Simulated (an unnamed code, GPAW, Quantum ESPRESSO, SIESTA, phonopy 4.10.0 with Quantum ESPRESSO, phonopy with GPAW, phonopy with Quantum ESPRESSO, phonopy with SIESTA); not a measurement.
**WS2 (Tungstenite): zone-centre modes from displaced atoms**

Is this structure of WS2 (Tungstenite) stable at the zone centre, and do the programs agree?

Main program and level: Quantum ESPRESSO 7.5; DFT LDA, plane waves, GBRV ultrasoft pseudopotentials (first level).

## (1) The structure

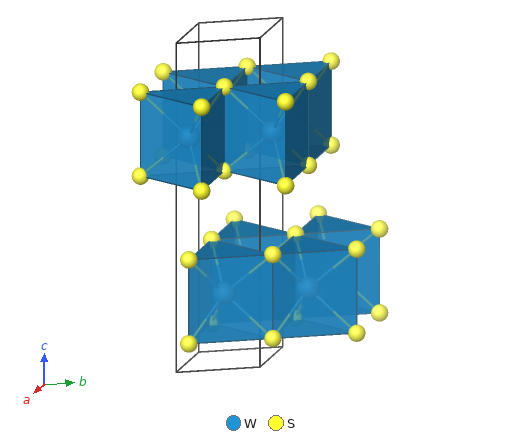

The starting structure, seen slightly off an axis (tungsten blue, sulfur yellow). 2×2×1 cells are drawn. Some periodic images of atoms are drawn too.

Coordinates:

```cif
data_structure
_symmetry_space_group_name_H-M 'P6_3/mmc'
_symmetry_Int_Tables_number 194
_cell_length_a 3.1532
_cell_length_b 3.1532
_cell_length_c 12.3230
_cell_angle_alpha 90.000
_cell_angle_beta 90.000
_cell_angle_gamma 120.000
_cell_volume 106.11
loop_
_atom_site_label
_atom_site_type_symbol
_atom_site_symmetry_multiplicity
_atom_site_Wyckoff_symbol
_atom_site_fract_x
_atom_site_fract_y
_atom_site_fract_z
_atom_site_occupancy
W1 W 2 c 0.33333 0.66667 0.25000 1
S1 S 4 f 0.33333 0.66667 0.62250 1
```

## (2) A first look

A cheap run with smearing and empty bands tells whether the crystal has a gap, which sets the smearing width and the k meshes later on.

This step: DFT LDA, scalar-relativistic, plane waves, PAW; PAW set soft_1 (unnamed code).

Input file input.yaml:

```yaml
crystal:
  lattice:
    - [3.1532, 0.0, 0.0]
    - [-1.5766, 2.7307513032, 0.0]
    - [0.0, 0.0, 12.323]
  atoms:
    - { symbol: W, position: [0.3333333333, 0.6666666667, 0.25] }
    - { symbol: W, position: [0.6666666667, 0.3333333333, 0.75] }
    - { symbol: S, position: [0.3333333333, 0.6666666667, 0.6225] }
    - { symbol: S, position: [0.6666666667, 0.3333333333, 0.1225] }
    - { symbol: S, position: [0.3333333333, 0.6666666667, 0.8775] }
    - { symbol: S, position: [0.6666666667, 0.3333333333, 0.3775] }
kpoints:
  mp_grid: { grid: [6, 6, 2] }
hamiltonian:
  xc: lda
  pseudopotentials: { kind: paw, paw: { folder: soft_1 }, xc_functional: pbe }
scf:
  occupations: { method: gaussian, width: 0.1 }
output:
  forces: true
  stress: true
  eigenvalues: true
```

Started as:

```sh
> dft run input.yaml --threads 4 --pin off --max-ram 9216MiB --backend cpu --events-out ev --progress --plain --runs-dir out
```

Numbers of over 12 decimals in the logs are rounded to 6 here.

Log:

```text
Engine: dft, aarch64-unknown-linux-gnu
Pseudopotentials: kind: paw
Pseudopotential: W, paw, valence charge 14, recommended cutoff 420 eV (normal), soft_1/W.paw
Pseudopotential: S, paw, valence charge 6, recommended cutoff 420 eV (normal), soft_1/S.paw
Functional definition: SPW92
  exchange = slater_x
  correlation = pw_c
Crystal: 6 atoms, lattice volume = 106.108 Å³
Basis set: ecut = 420 eV, 2057 PW (Γ)
Bands: 32, of which v1, the nominal top of the filled ones, is band 26 counted from 1 (25 counted from 0)
Symmetry: 24 space group operations
Space group: P63/mmc (ITA 194), of the structure as read, at distance tolerance 4.7e-5 Å
k-points: 14 of 72
Non-local potential: W, projectors of the file, l = 0: 3, l = 1: 2, l = 2: 2, l = 3: 1
Non-local potential: S, projectors of the file, l = 0: 2, l = 1: 2, l = 2: 1
PAW form: soft (Blöchl's): semilocal exchange-correlation on the pseudo side does not see the compensation charge
[...]
atom   1  W      0.00000000    -0.00000000     0.00000000
  atom   2  W     -0.00000000     0.00000000    -0.00000000
  atom   3  S     -0.00000000    -0.00000000     0.35127510
  atom   4  S     -0.00000000     0.00000000     0.35127510
  atom   5  S     -0.00000000    -0.00000000    -0.35127510
  atom   6  S      0.00000000     0.00000000    -0.35127510
  max |Σ_I F_I| component: 3.24e-17 eV/Å
--- Stress (GPa, compression-positive) ---
       -3.854018       0.000000      -0.000000
        0.000000      -3.854018       0.000000
       -0.000000       0.000000      -3.931810
  P = ⅓ Tr σ = -3.8799 GPa (-38.799 kbar)
--- Band table (eV; the first three rows and the last of 14) ---
  k-point 0: bands = [... 22 lower, 9.2613, 9.9868, 10.1663, 11.4467, 13.7387, 13.7387, 13.7493, 13.7493, ... 2 higher]
  k-point 1: bands = [... 22 lower, 9.2346, 9.2346, 11.1287, 11.1287, 13.7324, 13.7324, 13.7324, 13.7324, ... 2 higher]
  k-point 2: bands = [... 22 lower, 9.1453, 10.0451, 10.1504, 10.5997, 12.9687, 13.4418, 13.5544, 13.6756, ... 2 higher]
  k-point 13: bands = [... 22 lower, 8.3726, 8.3726, 10.7681, 10.7681, 12.7058, 12.7058, 13.9369, 13.9369, ... 2 higher]
[key lines of the parts left out:]
SCF converged after 9 iterations
Free energy (F): -23745.021292 eV
Fermi energy:    11.888588 eV
```

The job ended after 3.9 s (4 threads of Arm Neoverse V1, shared host; peak memory 0.37 GiB).

Numbers from this step:

```yaml
pressure: -3.880 GPa
gap_on_the_k_mesh: 0.9032 eV
volume_per_atom: 17.68 Å³
```

A gap of 0.90 eV opens on this mesh, so the crystal is taken as an insulator; the start stands at -3.9 GPa.

## (3) The level's own cell, Quantum ESPRESSO LDA

A level has its own equilibrium cell, which is sought here; levels that aren't relaxed below take the first one's cell. Plane waves with GBRV ultrasoft potentials: the basis doesn't move with the atoms and converges with the cutoff.

This step: DFT LDA, plane waves, GBRV ultrasoft pseudopotentials (Quantum ESPRESSO 7.5).

Input file relax.py:

```python
import os
import numpy as np
from ase.io import read, write
from ase.calculators.espresso import Espresso, EspressoProfile
from ase.constraints import FixSymmetry
from ase.optimize import BFGS
from ase.filters import FrechetCellFilter

def calculator(label):
    return Espresso(profile=EspressoProfile(command='mpirun -n 4 pw.x -nk 4', pseudo_dir=os.path.abspath('pseudo')), directory=label,
                    pseudopotentials={'W': 'W.upf', 'S': 'S.upf'}, kpts=(9, 9, 2),
                    input_data=dict(ecutwfc=54.0, ecutrho=324.0, occupations='smearing', smearing='gaussian', degauss=0.002, conv_thr=1e-10,
                                    mixing_beta=0.7, electron_maxstep=200, tprnfor=True, tstress=True, disk_io='none'))

atoms = read('POSCAR')
atoms.set_constraint(FixSymmetry(atoms, symprec=1e-3))
atoms.calc = calculator('relax')
opt = BFGS(FrechetCellFilter(atoms), trajectory='relax.traj')
if not opt.run(fmax=0.002, steps=80):
    raise RuntimeError('relaxation not converged')
print('cell', atoms.cell.cellpar().round(4), 'volume per atom', round(atoms.get_volume() / len(atoms), 4))
```

Input file POSCAR:

```
W  S 
 1.0000000000000000
     3.1532000000000000    0.0000000000000000    0.0000000000000000
    -1.5766000000000000    2.7307513031999999    0.0000000000000000
     0.0000000000000000    0.0000000000000000   12.3230000000000004
 W   S  
   2   4
Direct
  0.3333333333000000  0.6666666667000000  0.2500000000000000
  0.6666666667000000  0.3333333333000000  0.7500000000000000
  0.3333333333000000  0.6666666667000000  0.6225000000000001
  0.6666666667000000  0.3333333333000000  0.1225000000000000
  0.3333333333000000  0.6666666667000000  0.8774999999999998
  0.6666666667000000  0.3333333333000000  0.3775000000000000
```

Started as:

```sh
> python relax.py
```

Log:

```text
[banners, grids, parts of the stress and lines that vanish by symmetry left out]
[clock times left out]
Step          Energy          fmax
BFGS:    0    -5649.586498        0.398953
BFGS:    1    -5649.596451        0.314887
BFGS:    2    -5649.604764        0.138508
BFGS:    3    -5649.605791        0.118171
[...]
BFGS:   12    -5649.612599        0.002614
BFGS:   13    -5649.612606        0.000189
cell [  3.1281   3.1281  12.1386  90.      90.     120.    ] volume per atom 17.1443
```

Relaxation path:

| step | energy less that of the first step (eV) | largest force (eV/Å) | volume (Å³) |
| --- | --- | --- | --- |
| 1 | 0.0000 | 0.3082 | 106.11 |
| 2 | -0.0100 | 0.1696 | 105.81 |
| 3 | -0.0183 | 0.0934 | 105.14 |
| 4 | -0.0193 | 0.0980 | 105.01 |
| 5 | -0.0243 | 0.0409 | 103.97 |
| 6 | -0.0244 | 0.0154 | 103.94 |
| 7 | -0.0245 | 0.0017 | 103.93 |
| 8 | -0.0246 | 0.0170 | 103.88 |
| 9 | -0.0249 | 0.0423 | 103.73 |
| 10 | -0.0254 | 0.0638 | 103.41 |
| 11 | -0.0258 | 0.0563 | 103.03 |
| 12 | -0.0260 | 0.0237 | 102.84 |
| 13 | -0.0261 | 0.0027 | 102.85 |
| 14 | -0.0261 | 0.0001 | 102.87 |

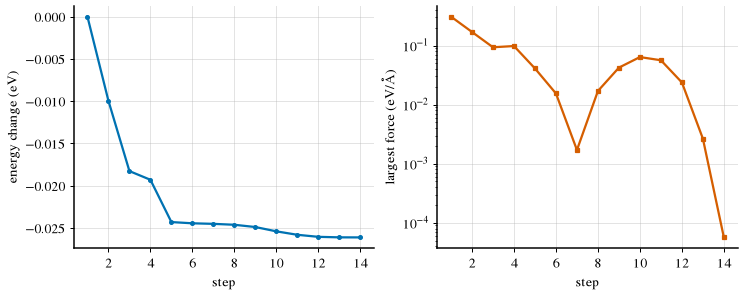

Energy and largest force along the relaxation.

| conventional cell, symmetrised | before | after | change |
| --- | --- | --- | --- |
| a (Å) | 3.153 | 3.128 | -0.8 % |
| b (Å) | 3.153 | 3.128 | -0.8 % |
| c (Å) | 12.323 | 12.139 | -1.5 % |
| volume (Å³/atom) | 17.68 | 17.14 | -3.1 % |

The atoms that moved most (Å, as changes of fractional coordinates times the final cell):

| atom | dx | dy | dz | length |
| --- | --- | --- | --- | --- |
| S3 | 0.000 | 0.000 | -0.016 | 0.016 |
| S5 | 0.000 | 0.000 | 0.016 | 0.016 |
| S4 | 0.000 | 0.000 | -0.016 | 0.016 |
| S6 | 0.000 | 0.000 | 0.016 | 0.016 |

The relaxed structure:

```cif
data_structure
_symmetry_space_group_name_H-M 'P 1'
_symmetry_Int_Tables_number 1
_cell_length_a 3.1281
_cell_length_b 3.1281
_cell_length_c 12.1386
_cell_angle_alpha 90.000
_cell_angle_beta 90.000
_cell_angle_gamma 120.000
_cell_volume 102.87
loop_
_atom_site_label
_atom_site_type_symbol
_atom_site_fract_x
_atom_site_fract_y
_atom_site_fract_z
_atom_site_occupancy
W1 W 0.33333 0.66667 0.25000 1
W2 W 0.66667 0.33333 0.75000 1
S3 S 0.33333 0.66667 0.62116 1
S4 S 0.66667 0.33333 0.12116 1
S5 S 0.33333 0.66667 0.87884 1
S6 S 0.66667 0.33333 0.37884 1
```

Worked out from the results:

```
volume per atom : 17.14 Å³
```

The cutoff is raised for this step, since the stress converges more slowly than the forces and a low one would shrink the cell.

## (4) Displaced cells, Quantum ESPRESSO LDA (own cell)

At the zone centre all cells move alike, so single atoms of the unit cell are moved, by 0.02 Å along the few directions that symmetry leaves unlike.

Input file forces.py:

```python
import os
import numpy as np
from ase.io import read, write
from ase.calculators.espresso import Espresso, EspressoProfile
from glob import glob

def calculator(label):
    return Espresso(profile=EspressoProfile(command='mpirun -n 4 pw.x -nk 4', pseudo_dir=os.path.abspath('pseudo')), directory=label,
                    pseudopotentials={'W': 'W.upf', 'S': 'S.upf'}, kpts=(9, 9, 2),
                    input_data=dict(ecutwfc=40.0, ecutrho=240.0, occupations='smearing', smearing='gaussian', degauss=0.002, conv_thr=1e-10,
                                    mixing_beta=0.7, electron_maxstep=200, tprnfor=True, tstress=False, disk_io='none'))

forces = []
for name in sorted(glob('POSCAR-*')):
    atoms = read(name, format='vasp')
    atoms.calc = calculator(name.replace('POSCAR', 'disp'))
    forces.append(atoms.get_forces())
    print(name, 'energy', round(atoms.get_potential_energy(), 6), 'eV  largest force', round(float(abs(forces[-1]).max()), 5), 'eV/A', flush=True)
np.save('forces.npy', np.array(forces))
```

Input file POSCAR:

```
W  S 
 1.0000000000000000
     3.1281349558516216    0.0000000000000000    0.0000000000000000
    -1.5640674779258112    2.7090443382336176    0.0000000000000000
     0.0000000000000000    0.0000000000000000   12.1386189999999967
 W   S  
   2   4
Direct
  0.3333333333333332  0.6666666666666665  0.2500000000000000
  0.6666666666666665  0.3333333333333333  0.7499999999999999
  0.3333333333333332  0.6666666666666665  0.6211588000000000
  0.6666666666666665  0.3333333333333333  0.1211588000000000
  0.3333333333333332  0.6666666666666665  0.8788412000000000
  0.6666666666666665  0.3333333333333333  0.3788411999999999
```

Input file displace.py:

```python
import phonopy
from phonopy.interface.calculator import read_crystal_structure, write_supercells_with_displacements

cell, info = read_crystal_structure('POSCAR', interface_mode='vasp')
ph = phonopy.Phonopy(cell, supercell_matrix=[1, 1, 1], primitive_matrix='P')
ph.generate_displacements(distance=0.02)
write_supercells_with_displacements('vasp', ph.supercell, ph.supercells_with_displacements)
ph.save('phonopy_disp.yaml')
print(len(ph.supercells_with_displacements), 'displaced supercells of', len(ph.supercell), 'atoms')
```

Started as:

```sh
> python displace.py
> python forces.py
```

Log:

```text
POSCAR-001 energy -5649.448702 eV  largest force 0.65444 eV/A
POSCAR-002 energy -5649.451533 eV  largest force 0.37718 eV/A
POSCAR-003 energy -5649.451714 eV  largest force 0.35778 eV/A
```

The largest force components lie between 0.36 and 0.65 eV/Å. The forces are taken at 40 Ry, well under the cutoff of the relaxation, so they carry a larger basis error.

## (5) From forces to phonons, Quantum ESPRESSO LDA (own cell)

Forces over shifts give the constants, symmetry fills in the rest, and the drift of the forces is removed so that the acoustic modes vanish at Γ.

Input file phonons.py:

```python
import numpy as np
import phonopy

ph = phonopy.load('phonopy_disp.yaml', produce_fc=False, is_nac=False)
f = np.load('forces.npy')
ph.forces = f - f.mean(axis=1, keepdims=True)
ph.produce_force_constants()
ph.symmetrize_force_constants()
ph.run_qpoints([[0, 0, 0]])
print('THz', np.round(ph.qpoints.frequencies[0], 3))
ph.set_irreps([0, 0, 0], degeneracy_tolerance=0.05)
ph.show_irreps()
```

Started as:

```sh
> python phonons.py
```

Log:

```text
THz [-0.     0.     0.     0.86   0.86   1.347  8.921  8.921  8.996  8.996
 10.739 10.739 10.74  10.74  12.56  12.684 13.132 13.245]

-------------------------------
  Irreducible representations
-------------------------------
q-point: [0. 0. 0.]
Point group: 6/mmm
Point group at q-point: 6/mmm

Original rotation matrices:

     1         2         3         4         5         6
 --------  --------  --------  --------  --------  --------
  1  0  0  -1  0  0   1 -1  0  -1  1  0   0 -1  0   0  1  0
  0  1  0   0 -1  0   1  0  0  -1  0  0   1 -1  0  -1  1  0
  0  0  1   0  0 -1   0  0  1   0  0 -1   0  0  1   0  0 -1

     7         8         9        10        11        12
 --------  --------  --------  --------  --------  --------
 -1  0  0   1  0  0  -1  1  0   1 -1  0   0  1  0   0 -1  0
  0 -1  0   0  1  0  -1  0  0   1  0  0  -1  1  0   1 -1  0
  0  0  1   0  0 -1   0  0  1   0  0 -1   0  0  1   0  0 -1

    13        14        15        16        17        18
 --------  --------  --------  --------  --------  --------
  0 -1  0   0  1  0  -1  0  0   1  0  0  -1  1  0   1 -1  0
 -1  0  0   1  0  0  -1  1  0   1 -1  0   0  1  0   0 -1  0
  0  0 -1   0  0  1   0  0 -1   0  0  1   0  0 -1   0  0  1

    19        20        21        22        23        24
 --------  --------  --------  --------  --------  --------
  0  1  0   0 -1  0   1  0  0  -1  0  0   1 -1  0  -1  1  0
  1  0  0  -1  0  0   1 -1  0  -1  1  0   0 -1  0   0  1  0
  0  0 -1   0  0  1   0  0 -1   0  0  1   0  0 -1   0  0  1

Transformation matrix:

 1.000 -0.000  0.000
 0.000  1.000  0.000
 0.000  0.000  1.000

Rotation matrices after transformation matrix:

     E         i        C6        S3        C3        S6
 --------  --------  --------  --------  --------  --------
  1  0  0  -1  0  0   1 -1  0  -1  1  0   0 -1  0   0  1  0
  0  1  0   0 -1  0   1  0  0  -1  0  0   1 -1  0  -1  1  0
  0  0  1   0  0 -1   0  0  1   0  0 -1   0  0  1   0  0 -1

    C2        sgh       C3        S6        C6        S3
 --------  --------  --------  --------  --------  --------
 -1  0  0   1  0  0  -1  1  0   1 -1  0   0  1  0   0 -1  0
  0 -1  0   0  1  0  -1  0  0   1  0  0  -1  1  0   1 -1  0
  0  0  1   0  0 -1   0  0  1   0  0 -1   0  0  1   0  0 -1

   C2''       sgv       C2'       sgd      C2''       sgv
 --------  --------  --------  --------  --------  --------
  0 -1  0   0  1  0  -1  0  0   1  0  0  -1  1  0   1 -1  0
 -1  0  0   1  0  0  -1  1  0   1 -1  0   0  1  0   0 -1  0
  0  0 -1   0  0  1   0  0 -1   0  0  1   0  0 -1   0  0  1

    C2'       sgd      C2''       sgv       C2'       sgd
 --------  --------  --------  --------  --------  --------
  0  1  0   0 -1  0   1  0  0  -1  0  0   1 -1  0  -1  1  0
  1  0  0  -1  0  0   1 -1  0  -1  1  0   0 -1  0   0  1  0
  0  0 -1   0  0  1   0  0 -1   0  0  1   0  0 -1   0  0  1

Character table:

  1 (  -0.000): Not found. Try adjusting tolerance value in IRREPS.
    ( 3,   0.0) ( 3, 180.0) ( 2,   0.0) ( 2, 180.0) ( 0,   0.0) ( 0,   0.0)
    ( 1, 180.0) ( 1,   0.0) ( 0,   0.0) ( 0,   0.0) ( 2,   0.0) ( 2, 180.0)
    ( 1, 180.0) ( 1,   0.0) ( 1, 180.0) ( 1,   0.0) ( 1, 180.0) ( 1,   0.0)
    ( 1, 180.0) ( 1,   0.0) ( 1, 180.0) ( 1,   0.0) ( 1, 180.0) ( 1,   0.0)

  4 (   0.860): E2g
    ( 2,   0.0) ( 2,   0.0) ( 1, 180.0) ( 1, 180.0) ( 1, 180.0) ( 1, 180.0)
    ( 2,   0.0) ( 2,   0.0) ( 1, 180.0) ( 1, 180.0) ( 1, 180.0) ( 1, 180.0)
    ( 0,   0.0) ( 0,   0.0) ( 0,   0.0) ( 0,   0.0) ( 0,   0.0) ( 0,   0.0)
    ( 0,   0.0) ( 0,   0.0) ( 0,   0.0) ( 0,   0.0) ( 0,   0.0) ( 0,   0.0)

  6 (   1.347): B1g
    ( 1,   0.0) ( 1,   0.0) ( 1, 180.0) ( 1, 180.0) ( 1,   0.0) ( 1,   0.0)
    ( 1, 180.0) ( 1, 180.0) ( 1,   0.0) ( 1,   0.0) ( 1, 180.0) ( 1, 180.0)
    ( 1, 180.0) ( 1, 180.0) ( 1,   0.0) ( 1,   0.0) ( 1, 180.0) ( 1, 180.0)
    ( 1,   0.0) ( 1,   0.0) ( 1, 180.0) ( 1, 180.0) ( 1,   0.0) ( 1,   0.0)

  7 (   8.921): E2u
    ( 2,   0.0) ( 2, 180.0) ( 1, 180.0) ( 1,   0.0) ( 1, 180.0) ( 1,   0.0)
    ( 2,   0.0) ( 2, 180.0) ( 1, 180.0) ( 1,   0.0) ( 1, 180.0) ( 1,   0.0)
    ( 0,   0.0) ( 0,   0.0) ( 0,   0.0) ( 0,   0.0) ( 0,   0.0) ( 0,   0.0)
    ( 0,   0.0) ( 0,   0.0) ( 0,   0.0) ( 0,   0.0) ( 0,   0.0) ( 0,   0.0)

  9 (   8.996): E1g
[...]
11 (  10.739): Not found. Try adjusting tolerance value in IRREPS.
[...]
15 (  12.560): B2u
[...]
16 (  12.684): A1g
[...]
17 (  13.132): A2u
    ( 1,   0.0) ( 1, 180.0) ( 1,   0.0) ( 1, 180.0) ( 1,   0.0) ( 1, 180.0)
    ( 1,   0.0) ( 1, 180.0) ( 1,   0.0) ( 1, 180.0) ( 1,   0.0) ( 1, 180.0)
    ( 1, 180.0) ( 1,   0.0) ( 1, 180.0) ( 1,   0.0) ( 1, 180.0) ( 1,   0.0)
    ( 1, 180.0) ( 1,   0.0) ( 1, 180.0) ( 1,   0.0) ( 1, 180.0) ( 1,   0.0)

 18 (  13.245): B1g
    ( 1,   0.0) ( 1,   0.0) ( 1, 180.0) ( 1, 180.0) ( 1,   0.0) ( 1,   0.0)
    ( 1, 180.0) ( 1, 180.0) ( 1,   0.0) ( 1,   0.0) ( 1, 180.0) ( 1, 180.0)
    ( 1, 180.0) ( 1, 180.0) ( 1,   0.0) ( 1,   0.0) ( 1, 180.0) ( 1, 180.0)
    ( 1,   0.0) ( 1,   0.0) ( 1, 180.0) ( 1, 180.0) ( 1,   0.0) ( 1,   0.0)
```

Worked out from the results:

- highest optical zone-centre mode (no LO-TO term): 441.8 cm⁻¹
- lowest optical zone-centre mode: 28.67 cm⁻¹

No LO-TO term; unit eigenvectors of the mass-weighted matrix. Modes at Γ, with each element's share of the kinetic energy:

| mode | frequency (cm⁻¹) | W % | S % |
| --- | --- | --- | --- |
| 1 | 0.0 | 74 | 26 |
| 2 | 0.0 | 74 | 26 |
| 3 | 0.0 | 74 | 26 |
| 4 | 28.7 | 74 | 26 |
| 5 | 28.7 | 74 | 26 |
| 6 | 44.9 | 75 | 25 |
| 7 | 297.6 | 0 | 100 |
| 8 | 297.6 | 0 | 100 |
| 9 | 300.1 | 0 | 100 |
| 10 | 300.1 | 0 | 100 |
| 11 | 358.2 | 26 | 74 |
| 12 | 358.2 | 26 | 74 |
| 13 | 358.2 | 26 | 74 |
| 14 | 358.2 | 26 | 74 |
| 15 | 419.0 | 0 | 100 |
| 16 | 423.1 | 0 | 100 |
| 17 | 438.0 | 26 | 74 |
| 18 | 441.8 | 25 | 75 |

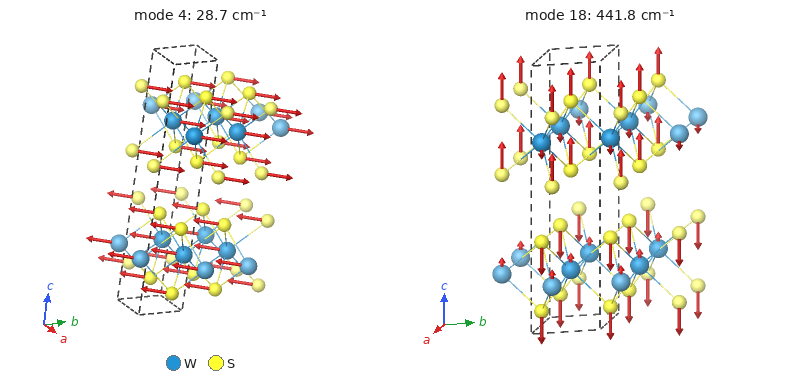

Displacement patterns of modes 4 and 18 at Γ; arrows are exaggerated. 2×2×1 cells are drawn. Some periodic images of atoms are drawn too.

The lowest optical mode at Γ lies at 29 cm⁻¹.

(Part 1 of 3 ends here.)

[Host names and launcher messages were left out of these logs when they were recorded.]

[Logs are printed without paths, hosts, clocks, repeated set-up lines and the standing remarks that a program may print on its own settings, such as how far it seeks lower states.]

[Hosts, paths, dates, database ids (printed as entryN), source tags and the programs' standing remarks are cut or masked in the printed files.]
